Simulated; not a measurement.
## Magnetic state of CaCu2S2 from several starts

Wanted: the moments of CaCu2S2 and the energy of each order that was tried.

Calculated with an electronic-structure code; PBEsol with U = 6 eV on Cu d; plane-wave spin-polarised DFT, collinear, default PAW files, self-consistent single point.

### Step 1. The structure

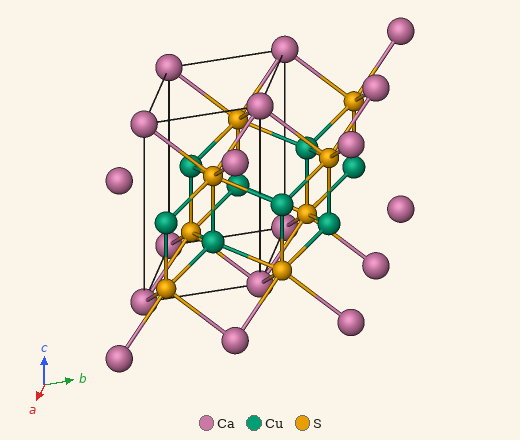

The cell as given, from a free direction (calcium pink, copper teal, sulfur orange). 2×2×1 cells are drawn. Bonds to atoms that aren't drawn are left out. Some periodic images of atoms are drawn too.

Structure file:

```cif
data_structure
_symmetry_space_group_name_H-M 'P 1'
_symmetry_Int_Tables_number 1
_cell_length_a 3.9400
_cell_length_b 3.9400
_cell_length_c 6.5230
_cell_angle_alpha 90.000
_cell_angle_beta 90.000
_cell_angle_gamma 120.000
_cell_volume 87.69
loop_
_atom_site_label
_atom_site_type_symbol
_atom_site_fract_x
_atom_site_fract_y
_atom_site_fract_z
_atom_site_occupancy
Ca1 Ca 0.00000 0.00000 0.00000 1
Cu2 Cu 0.33333 0.66667 0.37649 1
Cu3 Cu 0.66667 0.33333 0.62351 1
S4 S 0.33333 0.66667 0.74630 1
S5 S 0.66667 0.33333 0.25370 1
```

### Step 2. Start 1: ferro ++

The first start has every moment pointing the same way.

The input, input.yaml:

```yaml
crystal:
  lattice:
    - [3.94, 0.0, 0.0]
    - [-1.97, 3.4121400909, 0.0]
    - [0.0, 0.0, 6.523]
  atoms:
    - { symbol: Ca, position: [0.0, 0.0, 0.0] }
    - { symbol: Cu, position: [0.3333333333, 0.6666666667, 0.37649], spin: 1.0 }
    - { symbol: Cu, position: [0.6666666667, 0.3333333333, 0.62351], spin: 1.0 }
    - { symbol: S, position: [0.3333333333, 0.6666666667, 0.7463] }
    - { symbol: S, position: [0.6666666667, 0.3333333333, 0.2537] }
magnetization:
  spin_polarized: true
kpoints:
  mp_grid: { grid: [8, 8, 4] }
hamiltonian:
  xc: pbesol
  hubbard:
    sites: [{ species: Cu, l: d, u_eff: 6.0 }]
    projectors: ortho-atomic
scf:
  occupations: { method: fermi_dirac, width: 0.1 }
checkpoint:
  write: ground.run
  compress: false
  write_wavefunctions: false
  write_every: 100000
```

Run with:

```console
$ dft run input.yaml --threads 4 --pin off --max-ram 8192MiB --backend cpu --events-out ev --progress --plain --runs-dir out
```

Numbers of over 12 decimals in the logs are rounded to 6 here.

The log of the run:

```text
Engine: dft, aarch64-unknown-linux-gnu
Pseudopotentials: kind: paw
Pseudopotential: Ca, paw, valence charge 10, recommended cutoff 420 eV (normal), Ca.paw
Pseudopotential: Cu, paw, valence charge 19, recommended cutoff 420 eV (normal), Cu.paw
Pseudopotential: S, paw, valence charge 6, recommended cutoff 420 eV (normal), S.paw
Functional definition: PBEsol
  exchange = pbesol_x
  correlation = pbesol_c
Crystal: 5 atoms, lattice volume = 87.694 Å³
Basis set: ecut = 420 eV, 1761 PW (Γ)
Bands: 38, of which v1, the nominal top of the filled ones, is band 30 counted from 1 (29 counted from 0)
Symmetry: 12 space group operations
Space group: P-3m1 (ITA 164), of the structure as read, at distance tolerance 4.4e-5 Å
Magnetic group: BNS 164.85 (UNI 1315), of the structure as read, at distance tolerance 4.4e-5 Å
k-points: 35 of 256
Non-local potential: Ca, projectors of the file, l = 0: 3, l = 1: 2, l = 2: 2
Non-local potential: Cu, projectors of the file, l = 0: 3, l = 1: 2, l = 2: 3, l = 3: 1
Non-local potential: S, projectors of the file, l = 0: 2, l = 1: 2, l = 2: 2
PAW form: soft (Blöchl's): semilocal exchange-correlation on the pseudo side does not see the compensation charge
PAW frozen core: Ca, regenerated for the run's functional, and the local potential with it (the file was generated under x = pbe(κ = 0.804, μ = 0.219515), c = pbe(β = 0.066725))
PAW frozen core: Cu, regenerated for the run's functional, and the local potential with it (the file was generated under x = pbe(κ = 0.804, μ = 0.219515), c = pbe(β = 0.066725))
PAW frozen core: S, regenerated for the run's functional, and the local potential with it (the file was generated under x = pbe(κ = 0.804, μ = 0.219515), c = pbe(β = 0.066725))
PAW one-centre angular grid: Ca, 110 points (default); XC on 64 Gauss nodes
PAW one-centre angular grid: Cu, 590 points (default); XC on 64 Gauss nodes
PAW one-centre angular grid: S, 110 points (default); XC on 64 Gauss nodes
Initial density: superposition of atomic densities (chi_scale 0.1, normalization cell, long waves kept (reshape's long-wave potential 0.11 eV rms))
Starting moments: Σ|m| = 2 μB on 2 of 5 sites
Initial wavefunctions: pseudopotential atomic-orbital guess
Functional: x = pbesol(κ = 0.804, μ = 0.123457), c = pbesol(β = 0.046)
SCF iter   1: F=—  HF=-16748.123387 eV  |F-HF|=—  |Δ(HF+E_count)|=         —  Δρ=1.16e-1 (↑1.16e-1 ↓3.28e-2)  dr2=2.73e1  dr2_m=2.45e0  M=0.089 μB ∫|m|=0.774 μB  β_m=0.30  ethr=3.10e-3  ⟨swp⟩=10.1  Hψ=13675  notcnv=0
preconditioner: auto → Kerker (q_TF=auto, 2.561 Å⁻¹)  [metal: Δε(μ)=0.089 eV  Ē_g=6.802 eV  σ=0.100 eV  W_gap=0.22  n_scr=22 (ndim 8)  ℏωp=23.8 eV  f_vac=0.003  D(μ)=0.78/eV (n_scr^D=2)]
spin=Collinear: Kerker preconditioning applied to the charge; magnetization (m = ρ↑ − ρ↓) channel mixes plain (no charge-response kernel on spin).
SCF iter   2: F=—  HF=-16746.169891 eV  |F-HF|=—  |Δ(HF+E_count)|=    1.95e0  Δρ=6.11e-2 (↑4.74e-2 ↓6.11e-2)  dr2=4.94e0  dr2_m=2.09e0  M=0.000 μB ∫|m|=0.307 μB  β_m=0.30  ethr=3.10e-3  ⟨swp⟩=3.0  Hψ=6494  notcnv=0
preconditioner: auto → Resta (q_TF=auto, 2.561 Å⁻¹)  ε∞=6.6  [insulator: Δε(μ)=1.278 eV  Ē_g=10.868 eV  σ=0.100 eV  W_gap=1.00  n_scr=22 (ndim 8)  ℏωp=25.7 eV  f_vac=0.003  D(μ)=0.00/eV (n_scr^D=0)  ε∞_Penn≈6.6]
spin=Collinear: Resta preconditioning applied to the charge; magnetization (m = ρ↑ − ρ↓) channel mixes plain (no charge-response kernel on spin).
SCF iter   3: F=—  HF=-16745.479610 eV  |F-HF|=—  |Δ(HF+E_count)|=   6.90e-1  Δρ=4.53e-2 (↑4.53e-2 ↓3.20e-2)  dr2=2.51e0  dr2_m=1.11e0  M=0.000 μB ∫|m|=0.246 μB  β_m=0.30  ethr=3.10e-3  ⟨swp⟩=2.4  Hψ=4707  notcnv=0  defer=29
SCF iter   4: F=—  HF=-16745.085281 eV  |F-HF|=—  |Δ(HF+E_count)|=   3.94e-1  Δρ=2.99e-2 (↑2.99e-2 ↓2.67e-2)  dr2=2.48e-1  dr2_m=6.30e-1  M=0.000 μB ∫|m|=0.164 μB  β_m=0.30  ethr=3.10e-3  ⟨swp⟩=3.3  Hψ=4678  notcnv=0  defer=30
SCF iter   5: F=—  HF=-16745.125036 eV  |F-HF|=—  |Δ(HF+E_count)|=   3.98e-2  Δρ=2.68e-2 (↑1.56e-2 ↓2.68e-2)  dr2=1.42e-1  dr2_m=3.51e-1  M=0.000 μB ∫|m|=0.111 μB  β_m=0.30  ethr=4.13e-4  ⟨swp⟩=3.2  Hψ=4643  notcnv=0  defer=80
SCF iter   6: F=—  HF=-16745.144391 eV  |F-HF|=—  |Δ(HF+E_count)|=   1.94e-2  Δρ=1.78e-2 (↑1.29e-2 ↓1.78e-2)  dr2=2.80e-2  dr2_m=1.88e-1  M=0.000 μB ∫|m|=0.086 μB  β_m=0.30  ethr=2.36e-4  ⟨swp⟩=2.8  Hψ=4330  notcnv=0  defer=84
SCF iter   7: F=—  HF=-16745.155646 eV  |F-HF|=—  |Δ(HF+E_count)|=   1.13e-2  Δρ=1.13e-2 (↑1.11e-2 ↓1.13e-2)  dr2=2.78e-3  dr2_m=1.01e-1  M=0.000 μB ∫|m|=0.066 μB  β_m=0.30  ethr=4.66e-5  ⟨swp⟩=2.0  Hψ=3321  notcnv=0  defer=84
Mixer restart at iter 7: flushing history
spin-set hold released at iteration 7 (site moments contracting): the magnetisation degrees of freedom join the quasi-Newton model from the next iteration; the mixer history was flushed
SCF iter   8: F=—  HF=-16745.163944 eV  |F-HF|=—  |Δ(HF+E_count)|=   8.30e-3  Δρ=8.42e-3 (↑8.11e-3 ↓8.42e-3)  dr2=1.87e-3  dr2_m=5.47e-2  M=0.000 μB ∫|m|=0.051 μB  β_m=0.65  ethr=4.63e-6  ⟨swp⟩=2.1  Hψ=3680  notcnv=0  defer=84
SCF iter   9: F=—  HF=-16745.174280 eV  |F-HF|=—  |Δ(HF+E_count)|=   1.03e-2  Δρ=1.15e-3 (↑1.15e-3 ↓9.22e-4)  dr2=2.15e-3  dr2_m=1.71e-5  M=-0.000 μB ∫|m|=0.006 μB  β_m=0.54  ethr=3.12e-6  ⟨swp⟩=2.0  Hψ=4358  notcnv=0  defer=84
SCF iter  10: F=—  HF=-16745.173799 eV  |F-HF|=—  |Δ(HF+E_count)|=   4.81e-4  Δρ=1.77e-4 (↑1.77e-4 ↓1.56e-4)  dr2=1.09e-4  dr2_m=8.81e-6  M=-0.000 μB ∫|m|=0.005 μB  β_m=0.71  ethr=3.12e-6  ⟨swp⟩=2.0  Hψ=3919  notcnv=0  defer=84
SCF iter  11: F=—  HF=-16745.173838 eV  |F-HF|=—  |Δ(HF+E_count)|=   3.94e-5  Δρ=1.56e-4 (↑1.56e-4 ↓1.10e-4)  dr2=5.75e-5  dr2_m=1.49e-6  M=-0.000 μB ∫|m|=0.002 μB  β_m=0.86  ethr=1.82e-7  ⟨swp⟩=2.0  Hψ=3612  notcnv=0  defer=84
SCF iter  12: F=—  HF=-16745.173851 eV  |F-HF|=—  |Δ(HF+E_count)|=   1.28e-5  Δρ=3.35e-5 (↑3.35e-5 ↓3.32e-5)  dr2=7.31e-6  dr2_m=7.80e-8  M=-0.000 μB ∫|m|=0.001 μB  β_m=0.93  ethr=9.59e-8  ⟨swp⟩=2.0  Hψ=3546  notcnv=0  defer=84
SCF iter  13: F=—  HF=-16745.173855 eV  |F-HF|=—  |Δ(HF+E_count)|=   4.18e-6  Δρ=9.12e-6 (↑9.12e-6 ↓9.07e-6)  dr2=5.47e-7  dr2_m=5.35e-10  M=-0.000 μB ∫|m|=0.000 μB  β_m=0.83  ethr=1.22e-8  ⟨swp⟩=2.0  Hψ=3603  notcnv=0  defer=84
iter 14 did not close the SCF: its close was put off for a magnetic moment that had not settled (scf_convergence_deferred on its scf_iter line)
SCF iter  14: F=-16745.173855 eV  HF=-16745.173855 eV  |F-HF|=1.02e-8  |Δ(HF+E_count)|=   1.65e-7  Δρ=6.01e-6 (↑3.89e-6 ↓6.01e-6)  dr2=5.31e-8  dr2_m=2.00e-9  M=0.000 μB ∫|m|=0.000 μB  β_m=0.91  ethr=1.67e-10  ⟨swp⟩=1.0  Hψ=6735  notcnv=0
iter 15 did not close the SCF: its close was put off for a magnetic moment that had not settled (scf_convergence_deferred on its scf_iter line)
SCF iter  15: F=-16745.173855 eV  HF=-16745.173855 eV  |F-HF|=2.33e-10  |Δ(HF+E_count)|=   2.42e-8  Δρ=1.19e-6 (↑4.73e-7 ↓1.19e-6)  dr2=1.66e-9  dr2_m=3.59e-10  M=0.000 μB ∫|m|=0.000 μB  β_m=0.93  ethr=8.84e-11  ⟨swp⟩=1.0  Hψ=6512  notcnv=0
SCF iter  16: F=-16745.173855 eV  HF=-16745.173855 eV  |F-HF|=3.27e-11  |Δ(HF+E_count)|=  8.77e-10  Δρ=2.22e-7 (↑2.22e-7 ↓1.79e-7)  dr2=1.01e-10  dr2_m=1.05e-11  M=-0.000 μB ∫|m|=0.000 μB  ethr=2.77e-12  ⟨swp⟩=1.0  Hψ=6705  notcnv=0
SCF 1 converged in 16 iterations: F = -16745.173855 eV  dr2 = 1.01e-10
  greatest PAW one-centre occupation: 1.000 electrons in one spin orbital (limit 2), on the Cu atom at site 2 (counted from 0), in its partial waves of l = 0
WARN: the starting moments were not kept: the SCF closed with an absolute magnetisation of 5.1e-6 μB, where they sum to 2 μB in size (2 sites). That is at most 0.1 of that sum. Measured as dr2_m measures the in/out step, that magnetisation stands 2.2e-12 eV from none, at or under the dr2_threshold of 1.0e-7 eV: it is no larger than a step whose dr2_m would equal this threshold. The system may hold no moment; this SCF [...]
SCF converged after 16 iterations
Magnetization: -0.0000 μB (30.0000 up, 30.0000 down)
Absolute magnetization: 0.0000 μB (∫|ρ↑−ρ↓|, with the PAW one-centre terms)
Spin contamination: 0.0000 ħ² per cell (⟨S²⟩ above its minimum at these occupations)
Per-site moments (μB) at R_I (Å): [(1.5258481858059782e-7, 1.160378), (-7.555434597083629e-8, 0.994807), (-7.55543461779759e-8, 0.994807), (-8.774630561908528e-7, 0.994807), (-8.77463056412838e-7, 0.994807)]
Free energy (F): -16745.173855 eV
Harris-Foulkes:  -16745.173855 eV  (|F-HF|=3.27e-11)
Internal energy: -16745.173848 eV  (E = F + TS)
E sigma→0 (E₀):  -16745.173852 eV
Entropy (-TS):   -0.000008 eV (-0.002 meV/atom)
Fermi energy:    10.108121 eV
--- Per-component energies (eV) ---
  E_band       = -1069.257419
  E_kinetic    = 1096.690961
  E_local      = -12460.777517  (includes V_loc(G=0)·N_el)
  E_nonlocal   = 935.002862
  E_hartree    = 5506.980491
  E_xc         = -504.550610
  E_vxc        = -573.883235  (∫ρ·V_xc dr)
  E_hubbard    = 0.583988  (on-site DFT+U / exact-exchange correction)
  E_vhub       = -58.241960  (the Hubbard potential's part of the band-sum identity)
  E_paw        = -5284.100041  (= ΣΔE_a)
  E_vpaw       = -1022.009570  (= ΣTr[D̂ρ^β])
  E_aug_tail   = 0.000558  (compensation charges beyond the density's cutoff)
  E_ewald      = -6035.659635
  E_core_change = 0.655097  (= ΣΔE_core)
  E_smearing   = -0.000008  (= −TS)
  E_closure    = 0.000000  (closes the sum)
  Σ components = -16745.173855   (vs F -16745.173855, Δ=0.00e0)
Occupation matrices written to <dir>
```

It took 6.2 s on 4 threads of Arm Neoverse V1, shared host; peak memory 0.53 GiB; 22 s of CPU time.

Reading the cycles: dr2 is the Hartree energy of the density residual (eV), the measure of convergence; HF is the Harris–Foulkes estimate of the energy, which meets the free energy F at convergence.

The site moment vanishes on all atoms.

The run ends non-magnetic by the rule used here (no moment over 0.15 μB; the largest is 0.000).

### Step 3. Run 2 (antiferro +−)

Opposed moments come next; the k mesh has the same density, so that energies compare.

Changes to input.yaml since step 2:

```diff
@@ -8,3 +8,3 @@
     - { symbol: Cu, position: [0.3333333333, 0.6666666667, 0.37649], spin: 1.0 }
-    - { symbol: Cu, position: [0.6666666667, 0.3333333333, 0.62351], spin: 1.0 }
+    - { symbol: Cu, position: [0.6666666667, 0.3333333333, 0.62351], spin: -1.0 }
     - { symbol: S, position: [0.3333333333, 0.6666666667, 0.7463] }
```

The log of the run:

```text
[...]
Crystal: 5 atoms, lattice volume = 87.694 Å³
Basis set: ecut = 420 eV, 1761 PW (Γ)
Bands: 38, of which v1, the nominal top of the filled ones, is band 30 counted from 1 (29 counted from 0)
Symmetry: 6 space group operations
[...]
k-points: 35 of 256 (time reversal used)
[...]
Starting moments: Σ|m| = 2 μB on 2 of 5 sites
Starting magnetic order: antiferromagnet; an inversion exchanges its spin sublattices: spin-degenerate at every k-point
[...]
SCF iter   1: F=—  HF=-16748.149407 eV  |F-HF|=—  |Δ(HF+E_count)|=         —  Δρ=8.34e-2 (↑8.34e-2 ↓8.34e-2)  dr2=2.71e1  dr2_m=2.24e0  M=0.000 μB ∫|m|=0.614 μB  β_m=0.30  ethr=3.10e-3  ⟨swp⟩=10.0  Hψ=13709  notcnv=0
[...]
SCF iter  15: F=-16745.173855 eV  HF=-16745.173855 eV  |F-HF|=1.52e-8  |Δ(HF+E_count)|=   1.99e-9  Δρ=2.36e-6 (↑2.12e-6 ↓2.36e-6)  dr2=1.00e-8  dr2_m=2.70e-11  M=-0.000 μB ∫|m|=0.000 μB  ethr=1.41e-11  ⟨swp⟩=1.0  Hψ=7606  notcnv=0
SCF 1 converged in 15 iterations: F = -16745.173855 eV  dr2 = 1.00e-8
[...]
SCF converged after 15 iterations
Magnetization: -0.0000 μB (30.0000 up, 30.0000 down)
Absolute magnetization: 0.0000 μB (∫|ρ↑−ρ↓|, with the PAW one-centre terms)
[...]
Per-site moments (μB) at R_I (Å): [(-3.0815609278523324e-10, 1.160378), (-1.4756858950726835e-7, 0.994807), (1.5940432474221828e-7, 0.994807), (9.715655651853537e-7, 0.994807), (-9.690315242751406e-7, 0.994807)]
Free energy (F): -16745.173855 eV
[...]
Internal energy: -16745.173848 eV  (E = F + TS)
E sigma→0 (E₀):  -16745.173852 eV
Entropy (-TS):   -0.000008 eV (-0.002 meV/atom)
Fermi energy:    10.108124 eV
[...]
Occupation matrices written to <dir>
```

The job ended after 8.9 s (4 threads; peak memory 0.5 GiB; 35 s of CPU time).

The site moment vanishes on all atoms.

The run ends non-magnetic by the rule used here (no moment over 0.15 μB; the largest is 0.000).

### Step 4. Run 3 (antiferro q=(0,0,1/2) +−−+)

Wavevectors q are in fractions of the reciprocal vectors of the first cell as typed.

This order needs a doubled cell of 10 atoms.

input.yaml, the sections that differ from step 3:

```yaml
crystal:
  lattice:
    - [3.94, 0.0, 0.0]
    - [-1.97, 3.4121400909, 0.0]
    - [0.0, 0.0, 13.046]
  atoms:
    - { symbol: Ca, position: [0.0, 0.0, 0.0] }
    - { symbol: Ca, position: [0.0, 0.0, 0.5] }
    - { symbol: Cu, position: [0.3333333333, 0.6666666667, 0.188245], spin: 1.0 }
    - { symbol: Cu, position: [0.3333333333, 0.6666666667, 0.688245], spin: -1.0 }
    - { symbol: Cu, position: [0.6666666667, 0.3333333333, 0.311755], spin: -1.0 }
    - { symbol: Cu, position: [0.6666666667, 0.3333333333, 0.811755], spin: 1.0 }
    - { symbol: S, position: [0.3333333333, 0.6666666667, 0.37315] }
    - { symbol: S, position: [0.3333333333, 0.6666666667, 0.87315] }
    - { symbol: S, position: [0.6666666667, 0.3333333333, 0.12685] }
    - { symbol: S, position: [0.6666666667, 0.3333333333, 0.62685] }
kpoints:
  mp_grid: { grid: [8, 8, 2] }
# magnetization, hamiltonian, scf, checkpoint: as in step 3
```

The log of the run:

```text
[...]
Crystal: 10 atoms, lattice volume = 175.388 Å³
Basis set: ecut = 420 eV, 3463 PW (Γ)
Bands: 75, of which v1, the nominal top of the filled ones, is band 60 counted from 1 (59 counted from 0)
[... 1 set-up line left out ...]
[...]
k-points: 20 of 128
[...]
Starting moments: Σ|m| = 4 μB on 4 of 10 sites
[...]
Free energy (F): -33490.347711 eV
[...]
Internal energy: -33490.347695 eV  (E = F + TS)
E sigma→0 (E₀):  -33490.347703 eV
Entropy (-TS):   -0.000016 eV (-0.002 meV/atom)
Fermi energy:    10.108122 eV
[...]
Occupation matrices written to <dir>
[key lines of the parts left out:]
SCF converged after 16 iterations
Magnetization: 0.0000 μB (60.0000 up, 60.0000 down)
```

It took 7.4 s on 4 threads; peak memory 0.86 GiB; 28 s of CPU time.

The site moment vanishes on all atoms.

The run ends non-magnetic by the rule used here (no moment over 0.15 μB; the largest is 0.000).

### Step 5. Start 4: antiferro q=(0,0,1/2) +−+−

The density is converged from the given moments; the state reached depends on that start.

This order needs a doubled cell of 10 atoms.

Changes to input.yaml since step 4:

```diff
@@ -10,4 +10,4 @@
     - { symbol: Cu, position: [0.3333333333, 0.6666666667, 0.688245], spin: -1.0 }
-    - { symbol: Cu, position: [0.6666666667, 0.3333333333, 0.311755], spin: -1.0 }
-    - { symbol: Cu, position: [0.6666666667, 0.3333333333, 0.811755], spin: 1.0 }
+    - { symbol: Cu, position: [0.6666666667, 0.3333333333, 0.311755], spin: 1.0 }
+    - { symbol: Cu, position: [0.6666666667, 0.3333333333, 0.811755], spin: -1.0 }
     - { symbol: S, position: [0.3333333333, 0.6666666667, 0.37315] }
```

The log of the run:

```text
[...]
Crystal: 10 atoms, lattice volume = 175.388 Å³
Basis set: ecut = 420 eV, 3463 PW (Γ)
Bands: 75, of which v1, the nominal top of the filled ones, is band 60 counted from 1 (59 counted from 0)
[... 1 set-up line left out ...]
[...]
k-points: 20 of 128
[...]
Starting moments: Σ|m| = 4 μB on 4 of 10 sites
[...]
Free energy (F): -33490.347711 eV
[...]
Internal energy: -33490.347695 eV  (E = F + TS)
E sigma→0 (E₀):  -33490.347703 eV
Entropy (-TS):   -0.000016 eV (-0.002 meV/atom)
Fermi energy:    10.108125 eV
[...]
Occupation matrices written to <dir>
[key lines of the parts left out:]
SCF converged after 15 iterations
Magnetization: 0.0000 μB (60.0000 up, 60.0000 down)
```

The job ended after 7.6 s (4 threads; peak memory 0.9 GiB; 29 s of CPU time).

The run ends non-magnetic by the rule used here (no moment over 0.15 μB; the largest is 0.000).

### Step 6. Results

| Item | Value |
| --- | --- |
| lowest state found | non-magnetic |
| starts that kept a moment | 0 of 4 |

**Reading.** None of the 4 starts keeps a moment, so these runs find no magnetism at this level; orders in larger cells may still exist. The runs' energies spread over under 0.001 meV an atom.

To bear in mind: Only the starts of this study were tried; further patterns, canted and longer-period orders are not in the ranking. The cell is a database entry; whether it is the phase that this substance takes at low temperature was not checked, so the results belong to this structure alone.

[Logs and program files are shortened in this print: banners, set-up blocks, solver, clock and traceback lines can be left out without a mark of their own.]

[Logs are printed without paths, hosts, clocks, repeated set-up lines and the standing remarks that a program may print on its own settings, such as how far it seeks lower states.]

[Hosts, paths, dates, database ids (printed as entryN), source tags and the programs' standing remarks are cut or masked in the printed files.]

[Where a cell is said to come from a database of computed structures, the database is the Materials Project.]
